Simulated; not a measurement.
## Single-point calculation of Al

- system: Al (P-1, 5 atoms in the cell)
- method: DFT PBE, scalar-relativistic, plane waves, PAW, no spin polarisation

The structure derives from an entry of the Crystallography Open Database. It belongs to a series of runs on one base structure; here: band edges of the strained film's bulk. Figures and captions count atoms from 1; the log counts them from 0 in places.

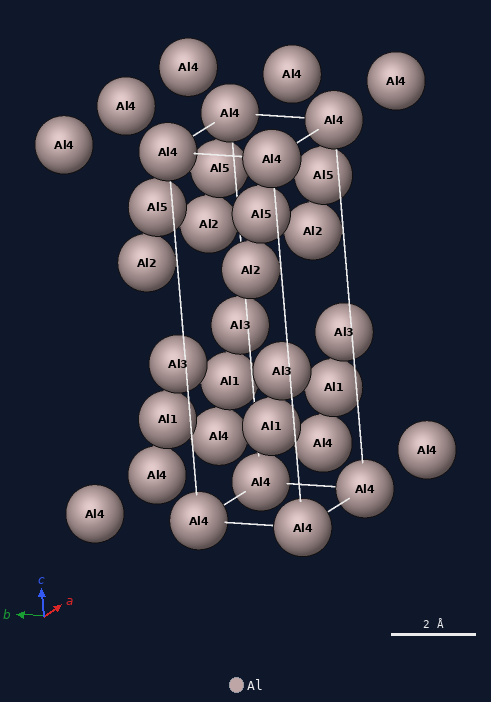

Fig. 1: The structure (spheres-only view of the reduced cell, repeated 2 × 2 × 1, seen at an oblique angle; atoms are numbered from 1 in the order of the input).

Summary:

| quantity | value |
| --- | --- |
| outcome | converged |
| space group (tolerance 0.01 Å) | P-1 (2) |
| electrons treated | 15 |
| free energy | −2687.4723 eV |
| Fermi energy | 8.159 eV |
| gap on the k-point mesh | none (metallic) |
| pressure | 1.96 GPa |
| largest force (length of the vector) | under 0.001 eV/Å |
| hardware | 4 threads of Arm Neoverse V1, 24 GiB of memory available, shared host |
| wall time | 5.2 s (CPU time 20 s) |
| peak memory | 0.54 GiB |

The input:
```yaml
crystal:
  lattice:
    - [3.8676948644, -3.04658e-05, 0.0093119246]
    - [-1.9339265846, 10.0483952592, 0.0610951539]
    - [-1.9288382035, 0.0136291359, 2.0748101928]
  atoms:
    - { symbol: Al, position: [0.4, 0.8, 0.0] }
    - { symbol: Al, position: [0.2, 0.4, 0.0] }
    - { symbol: Al, position: [0.8, 0.6, 0.0] }
    - { symbol: Al, position: [0.0, 0.0, 0.0] }
    - { symbol: Al, position: [0.6, 0.2, 0.0] }
basis:
  ecutwfc: 420
kpoints:
  mp_grid: { grid: [9, 4, 16] }
hamiltonian:
  xc: pbe
scf:
  occupations: { method: gaussian, width: 0.1 }
output:
  forces: true
  stress: true
  eigenvalues: true
```

Launched with:
```bash
dft run input.yaml --threads 4 --pin off --max-ram 10240MiB --backend cpu --events-out ev --progress --plain --runs-dir out
```

What the program printed:
```
Engine: dft, aarch64-unknown-linux-gnu
Pseudopotentials: kind: paw
Pseudopotential: Al, paw, valence charge 3, recommended cutoff 420 eV (normal), Al.paw
Functional definition: PBE
  parameter kappa = 0.804
  parameter beta = 0.06672455060314922
  exchange = pbe_x(kappa = kappa, mu = beta*pi^2/3)
  correlation = pbe_c(beta = beta)
Crystal: 5 atoms, lattice volume = 80.813 Å³
Basis set: ecut = 420 eV, 1585 PW (Γ), exchange–correlation on 54×144×40 points (8 copies of the dense FFT grid, shifted against one another)
Bands: 13, of which v1, the nominal top of the filled ones, is band 8 counted from 1 (7 counted from 0)
Symmetry: 10 space group operations
Space group: P-1 (ITA 2), of the structure as read, at distance tolerance 4.3e-5 Å
k-points: 290 of 576
Non-local potential: Al, projectors of the file, l = 0: 2, l = 1: 2, l = 2: 1
PAW form: soft (Blöchl's): semilocal exchange-correlation on the pseudo side does not see the compensation charge
PAW one-centre angular grid: Al, 110 points (default); XC on 64 Gauss nodes
Initial density: superposition of atomic densities (neutral atoms: chi_scale 0, normalization atom), corrected by the library's trained network
Initial wavefunctions: pseudopotential atomic-orbital guess
Functional: x = pbe(κ = 0.804, μ = 0.2195149727645171), c = pbe(β = 0.06672455060314922)
SCF iter   1: F=—  HF=-2687.472014 eV  |F-HF|=—  |Δ(HF+E_count)|=         —  Δρ=5.60e-4  dr2=1.22e-4  ethr=1.77e-3  ⟨swp⟩=6.7  Hψ=27294  notcnv=0
preconditioner: auto → none  [metal: Δε(μ)=0.000 eV  Ē_g=7.395 eV  σ=0.100 eV  W_gap=0.00  n_scr=6 (ndim 8)  ℏωp=16.0 eV  f_vac=0.000  D(μ)=1.89/eV (n_scr^D=6)  sad-step TF]
SCF iter   2: F=—  HF=-2687.472219 eV  |F-HF|=—  |Δ(HF+E_count)|=   2.05e-4  Δρ=3.23e-4  dr2=4.29e-5  ethr=8.14e-7  ⟨swp⟩=2.0  Hψ=7546  notcnv=0
SCF iter   3: F=—  HF=-2687.472271 eV  |F-HF|=—  |Δ(HF+E_count)|=   5.19e-5  Δρ=4.86e-5  dr2=1.97e-6  ethr=2.86e-7  ⟨swp⟩=1.3  Hψ=4192  notcnv=0
SCF iter   4: F=—  HF=-2687.472271 eV  |F-HF|=—  |Δ(HF+E_count)|=   4.35e-7  Δρ=2.16e-5  dr2=3.80e-7  ethr=1.31e-8  ⟨swp⟩=1.0  Hψ=3527  notcnv=0
iter 5 did not close the SCF: its close was put off for the readings that it lacked (scf_convergence_deferred on its scf_iter line)
SCF iter   5: F=-2687.472271 eV  HF=-2687.472271 eV  |F-HF|=2.80e-9  |Δ(HF+E_count)|=   4.13e-8  Δρ=3.32e-6  dr2=9.85e-9  ethr=2.53e-9  ⟨swp⟩=1.1  Hψ=3612  notcnv=0
SCF iter   6: F=-2687.472271 eV  HF=-2687.472271 eV  |F-HF|=2.36e-10  |Δ(HF+E_count)|=   2.41e-9  Δρ=9.92e-7  dr2=8.65e-10  ethr=6.56e-11  ⟨swp⟩=3.2  Hψ=14432  notcnv=0
SCF 1 converged in 6 iterations: F = -2687.472271 eV  dr2 = 8.65e-10
  greatest PAW one-centre occupation: 0.448 electrons in one spin orbital (limit 2), on the Al atom at site 4 (counted from 0), in its partial waves of l = 0
SCF converged after 6 iterations
Free energy (F): -2687.472271 eV
Harris-Foulkes:  -2687.472271 eV  (|F-HF|=2.36e-10)
Internal energy: -2687.462816 eV  (E = F + TS)
E sigma→0 (E₀):  -2687.467543 eV
Entropy (-TS):   -0.009455 eV (-1.891 meV/atom)
Fermi energy:    8.159152 eV
--- Per-component energies (eV) ---
  E_band       = 55.237795
  E_kinetic    = 115.408402
  E_local      = 51.016172  (includes V_loc(G=0)·N_el)
  E_nonlocal   = 51.902810
  E_hartree    = 0.530669
  E_xc         = -199.346658
  E_vxc        = -145.675596  (∫ρ·V_xc dr)
  E_paw        = -2336.887226  (= ΣΔE_a)
  E_vpaw       = -18.475349  (= ΣTr[D̂ρ^β])
  E_aug_tail   = -0.000011  (compensation charges beyond the density's cutoff)
  E_ewald      = -370.086974
  E_smearing   = -0.009455  (= −TS)
  E_closure    = -0.000000  (closes the sum)
  Σ components = -2687.472271   (vs F -2687.472271, Δ=0.00e0)
--- Forces (eV/Å), atoms counted from 1 ---
  atom   1  Al     0.00000000     0.00000000    -0.00000000
  atom   2  Al     0.00000000     0.00000000     0.00000000
  atom   3  Al     0.00000000    -0.00000000    -0.00000000
  atom   4  Al     0.00000000     0.00000000    -0.00000000
  atom   5  Al     0.00000000     0.00000000     0.00000000
  max |Σ_I F_I| component: 2.64e-24 eV/Å
--- Stress (GPa, compression-positive) ---
        4.557460      -0.394081       0.023303
       -0.394081       1.320898       0.019378
        0.023303       0.019378       0.004343
  P = ⅓ Tr σ = 1.9609 GPa (19.609 kbar)
--- Band table (eV; the first three rows and the last of 290) ---
  k-point 0: bands = ["-3.1093", "-1.6516", "-1.6516", "2.6174", "2.6174", "9.7053", "9.7053", "13.8172", "13.8172", "13.9840", "13.9840", "14.5084", "14.5084"]
  k-point 1: bands = ["-2.9757", "-1.5308", "-1.5079", "2.7237", "2.7670", "9.7942", "9.8514", "12.0315", "12.1059", "13.6740", "13.7223", "14.6123", "14.8357"]
  k-point 2: bands = ["-2.5755", "-1.1462", "-1.1005", "3.0855", "3.1716", "10.1070", "10.2104", "10.4494", "10.5131", "12.3467", "12.3819", "13.0503", "13.2421"]
  k-point 289: bands = ["-0.3218", "0.9998", "1.2144", "4.0281", "4.0486", "5.1086", "5.5263", "6.8069", "6.8558", "11.5596", "12.0137", "12.6195", "13.0917"]
```
